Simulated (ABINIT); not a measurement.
## A GW chain in ABINIT: SnS2 (I-42d)

Wanted: ground state, empty states, screening and self-energy for SnS2 (I-42d).

Calculated with ABINIT 10.8.3; PBEsol and many-body steps on it, plane waves.

## 1. The structure

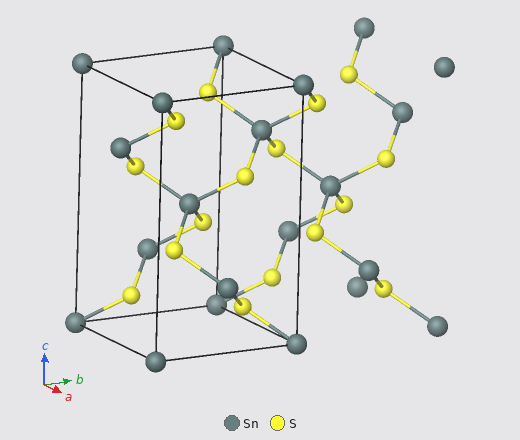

The starting structure, seen slightly off an axis (tin teal, sulfur yellow). 1×2×1 cells are drawn. This picture shows the conventional cell, with its axes. Bonds to atoms that aren't drawn are left out. Some periodic images of atoms are drawn too.

Structure file:

```cif
data_structure
_symmetry_space_group_name_H-M 'I-42d'
_symmetry_Int_Tables_number 122
_cell_length_a 5.9265
_cell_length_b 5.9265
_cell_length_c 9.8222
_cell_angle_alpha 90.000
_cell_angle_beta 90.000
_cell_angle_gamma 90.000
_cell_volume 344.99
loop_
_atom_site_label
_atom_site_type_symbol
_atom_site_symmetry_multiplicity
_atom_site_Wyckoff_symbol
_atom_site_fract_x
_atom_site_fract_y
_atom_site_fract_z
_atom_site_occupancy
Sn1 Sn 4 a 0.00000 0.50000 0.25000 1
S1 S 8 d 0.75526 0.75000 0.12500 1
```

The cell and positions are those that the Materials Project relaxed with its own functionals (PBE, PBE+U or r2SCAN), kept fixed. This is not the form that SnS2 usually takes at ambient conditions.

## 2. Ground state

This step: ABINIT 10.8.3; DFT, PBEsol, plane waves, norm-conserving pseudopotentials.

The ground-state density comes first.

File run.abi:

```
acell 3*1.0 Angstrom
rprim 
  -2.963248524800 2.963248524800 4.911119357700
  2.963248524800 -2.963248524800 4.911119357700
  2.963248524800 2.963248524800 -4.911119357700
ntypat 2
znucl 50 16
natom 6
typat 1 1 2 2 2 2
xred 
  0.750000000000 0.250000000000 0.500000000000
  0.000000000000 0.000000000000 0.000000000000
  0.875000000000 0.880262000000 0.505262000000
  0.119738000000 0.625000000000 0.994738000000
  0.375000000000 0.369738000000 0.494738000000
  0.630262000000 0.125000000000 0.005262000000
pp_dirpath "pseudos"
pseudos "Sn.upf, S.upf"
ecut 38
ngkpt 4 4 4
nshiftk 1
shiftk 0 0 0
kptopt 1
chksymbreak 0
nband 41
occopt 1
tolvrs 1e-08
nstep 60
prtwf 0
optforces 0
optstress 0
indata_prefix "in"
outdata_prefix "out"
tmpdata_prefix "tmp"
```

Launch:

```
> OMP_NUM_THREADS=1 mpirun -n 4 abinit run.abi > log
```

Numbers of over 12 decimals in the logs are rounded to 6 here.

Log:

```text
.Version 10.8.3 of ABINIT. v10.8.2 released Aug 2026.

 Symmetries : space group I-4 2 d (#122); Bravais tI (body-center tetrag.)
================================================================================
 Values of the parameters that define the memory need of the present run
     intxc =       0    ionmov =       0      iscf =       7    lmnmax =       6
     lnmax =       6     mgfft =      72  mpssoang =       3    mqgrid =    3001
     natom =       6  nloc_mem =       1    nspden =       1   nspinor =       1
    nsppol =       1      nsym =       8    n1xccc =    2501    ntypat =       2
    occopt =       1   xclevel =       2
-    mband =          41        mffmem =           1         mkmem =           4
       mpw =       13038          nfft =      373248          nkpt =          13
================================================================================
  Rough estimation (10% accuracy) of disk space for files :
================================================================================

--------------------------------------------------------------------------------
------------- Echo of variables that govern the present computation ------------
--------------------------------------------------------------------------------
 -outvars: echo values of preprocessed input variables --------
            acell      1.8897261259E+00  1.8897261259E+00  1.8897261259E+00 Bohr

      chksymbreak           0
             ecut      3.80000000E+01 Hartree
-          fftalg         312

              ixc     -116133
              kpt      0.00000000E+00  0.00000000E+00  0.00000000E+00
                       2.50000000E-01  0.00000000E+00  0.00000000E+00
                       5.00000000E-01  0.00000000E+00  0.00000000E+00
                       2.50000000E-01  2.50000000E-01  0.00000000E+00
                       5.00000000E-01  2.50000000E-01  0.00000000E+00
                      -2.50000000E-01  2.50000000E-01  0.00000000E+00
                       5.00000000E-01  5.00000000E-01  0.00000000E+00
                       2.50000000E-01  2.50000000E-01  2.50000000E-01
                      -2.50000000E-01  2.50000000E-01  2.50000000E-01
                       5.00000000E-01  5.00000000E-01  2.50000000E-01
                      -2.50000000E-01  5.00000000E-01  2.50000000E-01
[...]
kptrlatt        4    0    0      0    4    0      0    0    4
          kptrlen      4.47978252E+01
P           mkmem           4
            natom           6
            nband          41
            ngfft          72      72      72
             nkpt          13
            nstep          60
             nsym           8
           ntypat           2
              occ      2.000000  2.000000  2.000000  2.000000  2.000000  2.000000
                       2.000000  2.000000  2.000000  2.000000  2.000000  2.000000
                       2.000000  2.000000  2.000000  2.000000  2.000000  2.000000
                       2.000000  2.000000  2.000000  2.000000  2.000000  2.000000
                       2.000000  2.000000  2.000000  2.000000  2.000000  2.000000
                       2.000000  2.000000  2.000000  2.000000  0.000000  0.000000
                       0.000000  0.000000  0.000000  0.000000  0.000000
        optforces           0
        optstress           0
            prtwf           0
            rprim     -2.9632485248E+00  2.9632485248E+00  4.9111193577E+00
[...]
spgroup         122

           tolvrs      1.00000000E-08

             xred      7.5000000000E-01  2.5000000000E-01  5.0000000000E-01
[...]
znucl       50.00000   16.00000

================================================================================

 chkinp: Checking input parameters for consistency.

================================================================================
== DATASET  1 ==================================================================
-   mpi_nproc: 4, omp_nthreads: 1 (-1 if OMP is not activated)

--- !DatasetInfo
iteration_state: {dtset: 1, }
dimensions: {natom: 6, nkpt: 13, mband: 41, nsppol: 1, nspinor: 1, nspden: 1, mpw: 13038, }
cutoff_energies: {ecut:  38.0, pawecutdg:  -1.0, }
electrons: {nelect:   6.80000000E+01, charge:   0.00000000E+00, occopt:   1.00000000E+00, tsmear:   1.00000000E-02, }

 Real(R)+Recip(G) space primitive vectors, cartesian coordinates (Bohr,Bohr^-1):
 R(1)= -5.5997282  5.5997282  9.2806706  G(1)=  0.0000000  0.0892900  0.0538754
 R(2)=  5.5997282 -5.5997282  9.2806706  G(2)=  0.0892900  0.0000000  0.0538754
 R(3)=  5.5997282  5.5997282 -9.2806706  G(3)=  0.0892900  0.0892900  0.0000000
 Unit cell volume ucvol=  1.1640543E+03 bohr^3
 Angles (23,13,12)=  1.25356509E+02  1.25356509E+02  8.09483622E+01 degrees

 getcut: wavevector=  0.0000  0.0000  0.0000  ngfft=  72  72  72
         ecut(hartree)=     38.000   => boxcut(ratio)=   2.12681

--- Pseudopotential description ------------------------------------------------
- Sn Generated using ONCVPSP code by D. R. Hamann
- 50.00000  22.00000  180301                  znucl, zion, pspdat
12 -116133 2 -1 1628                          pspcod,pspxc,lmax,lloc,mmax
     nproj     2     2     2
  pspatm : epsatm=   27.40034533
         --- l  ekb(1:nproj) -->
[...]
pspatm: atomic psp has been read  and splines computed

- S Generated using ONCVPSP code by D. R. Hamann
- 16.00000   6.00000  180301                  znucl, zion, pspdat
12 -116133 2 -1 1146                          pspcod,pspxc,lmax,lloc,mmax
     nproj     2     2     2
  pspatm : epsatm=    8.71840686
         --- l  ekb(1:nproj) -->
[...]
pspatm: atomic psp has been read  and splines computed

   6.09785363E+03                                ecore*ucvol(ha*bohr**3)
--------------------------------------------------------------------------------

_setup2: Arith. and geom. avg. npw (full set) are   13022.484   13022.480

================================================================================

--- !BeginCycle
iteration_state: {dtset: 1, }
solver: {iscf: 7, nstep: 60, nline: 4, wfoptalg: 0, }
tolerances: {tolvrs: 1.00E-08, }

     iter   Etot(hartree)      deltaE(h)  residm     vres2
 ETOT  1  -484.84289825483    -4.848E+02 3.910E-01 1.484E+03
 ETOT  2  -486.94601456535    -2.103E+00 9.852E-03 3.584E+02
 ETOT  3  -486.97241445040    -2.640E-02 3.249E-03 5.691E+00
 ETOT  4  -486.97263506480    -2.206E-04 2.730E-03 1.453E+00
 ETOT  5  -486.97270055021    -6.549E-05 1.707E-03 2.503E-01
 ETOT  6  -486.97271823393    -1.768E-05 8.339E-04 4.328E-02
 ETOT  7  -486.97271937570    -1.142E-06 3.960E-04 1.795E-03
 ETOT  8  -486.97271943387    -5.817E-08 4.461E-04 8.759E-05
 ETOT  9  -486.97271943671    -2.847E-09 1.203E-04 1.968E-06
 ETOT 10  -486.97271943677    -5.872E-11 1.595E-04 9.728E-08
 ETOT 11  -486.97271943675     2.461E-11 3.860E-05 2.941E-09

 At SCF step   11       vres2   =  2.94E-09 < tolvrs=  1.00E-08 =>converged.

--- !ResultsGS
iteration_state: {dtset: 1, }
comment   : Summary of ground state results
lattice_vectors:
- [ -5.5997282,   5.5997282,   9.2806706, ]
- [  5.5997282,  -5.5997282,   9.2806706, ]
- [  5.5997282,   5.5997282,  -9.2806706, ]
lattice_lengths: [  12.20019,   12.20019,   12.20019, ]
lattice_angles: [125.357, 125.357,  80.948, ] # degrees, (23, 13, 12)
lattice_volume:   1.1640543E+03
convergence: {deltae:  2.461E-11, res2:  2.941E-09, residm:  3.860E-05, diffor:  0.000E+00, }
etotal    :  -4.86972719E+02
entropy   :   0.00000000E+00
fermie    :   8.46196912E-02
cartesian_stress_tensor: null
pressure_GPa: null
xred      :
- [  7.5000E-01,   2.5000E-01,   5.0000E-01, Sn]
- [  0.0000E+00,   0.0000E+00,   0.0000E+00, Sn]
- [  8.7500E-01,   8.8026E-01,   5.0526E-01,  S]
- [  1.1974E-01,   6.2500E-01,   9.9474E-01,  S]
- [  3.7500E-01,   3.6974E-01,   4.9474E-01,  S]
- [  6.3026E-01,   1.2500E-01,   5.2620E-03,  S]
cartesian_forces: null
force_length_stats: {min: null, max: null, mean: null, }

 Integrated electronic density in atomic spheres:
 ------------------------------------------------
 Atom  Sphere_radius  Integrated_density
[...]
================================================================================

 ----iterations are completed or convergence reached----

 Mean square residual over all n,k,spin=   24.160E-08; max=  38.605E-06
 reduced coordinates (array xred) for    6 atoms
[...]
0.000000000000      0.000000000000      0.000000000000
       0.875000000000      0.880262000000      0.505262000000
       0.119738000000      0.625000000000      0.994738000000
       0.375000000000      0.369738000000      0.494738000000
       0.630262000000      0.125000000000      0.005262000000
 rms dE/dt=  0.0000E+00; max dE/dt=  0.0000E+00; dE/dt below (all hartree)
    1       0.000000000000      0.000000000000      0.000000000000
    2       0.000000000000      0.000000000000      0.000000000000
    3       0.000000000000      0.000000000000      0.000000000000
    4       0.000000000000      0.000000000000      0.000000000000
    5       0.000000000000      0.000000000000      0.000000000000
    6       0.000000000000      0.000000000000      0.000000000000

 cartesian coordinates (angstrom) at end:
    1      0.000000     2.963249     2.455560
    2      0.000000     0.000000     0.000000
    3      1.512809     1.481624     6.138899
    4      4.444873     1.450439    -1.227780
    5      1.450439     1.481624     1.227780
    6     -1.481624     1.512809     3.683340
 length scales=  1.889726125908  1.889726125908  1.889726125908 bohr
              =  1.000000000000  1.000000000000  1.000000000000 angstroms
 prteigrs : about to open file out_EIG
 Fermi (or HOMO) energy (hartree) =   0.08462   Average Vxc (hartree)=  -0.32227
 Eigenvalues (hartree) for nkpt=  13  k points:
 kpt#   1, nband= 41, wtk=  0.01563, kpt=  0.0000  0.0000  0.0000 (reduced coord)
  -4.64942   -4.64941   -3.02623   -3.02622   -3.02574   -3.02574   -3.02574   -3.02574
  -0.68779   -0.68683   -0.68683   -0.68588   -0.68472   -0.68472   -0.68322   -0.68300
  -0.68237   -0.68231   -0.39585   -0.33138   -0.33138   -0.31968   -0.18790   -0.08483
  -0.05494   -0.05494   -0.02584   -0.01553    0.03241    0.03241    0.03404    0.07490
   0.07490    0.08462    0.15271    0.19576    0.20403    0.27475    0.27475    0.30905
   0.33083
 prteigrs : prtvol=0 or 1, do not print more k-points.

--- !EnergyTerms
iteration_state     : {dtset: 1, }
comment             : Components of total free energy in Hartree
kinetic             :  1.69339988723981E+02
hartree             :  2.08503996571677E+02
xc                  : -6.61568366795955E+01
Ewald energy        : -2.07702203160703E+02
psp_core            :  5.23846153496895E+00
local_psp           : -5.89697021030347E+02
non_local_psp       : -6.49910539672837E+00
total_energy        : -4.86972719436748E+02
total_energy_eV     : -1.32512027598491E+04
band_energy         : -7.15305144190087E+01

== END DATASET(S) ==============================================================
================================================================================

 -outvars: echo values of variables after computation  --------
           etotal     -4.8697271944E+02
            nband          41
             nkpt          13
          spgroup         122
 [... the other variables as echoed above ...]

 Calculation completed.
```

The job ended after 2.3 min (4 MPI ranks of Arm Neoverse V1, shared host; peak memory 0.78 GiB).

This step gave:

* total energy: -13251.2028 eV
* gap: 1.853 eV
* k of the valence top: 0, 0, 0
* k of the conduction bottom: 0, 0, 0
* least direct gap: 1.853 eV

The gap is direct, at Γ.

[end of part 1 of 3]

[Paths, hosts, dates, memory and timing lines, banners, echoed tables and standing remarks are left out of the program output.]

[Logs are printed without paths, hosts, clocks, repeated set-up lines and the standing remarks that a program may print on its own settings, such as how far it seeks lower states.]

[Runs of the session that timed out or met a known fault of the program may be left out.]

[Hosts, paths, dates, database ids (printed as entryN), source tags and the programs' standing remarks are cut or masked in the printed files.]

[G0W0 gaps are taken among the corrected bands and points alone; a level outside them can change the order at an edge.]

[Where the unnamed code stands beside ABINIT at settings called matched, ABINIT's density can come from a denser mesh and the files from another edition; pairs whose starting gaps differed by over 0.03 eV were left out, so agreement reads better than it is.]
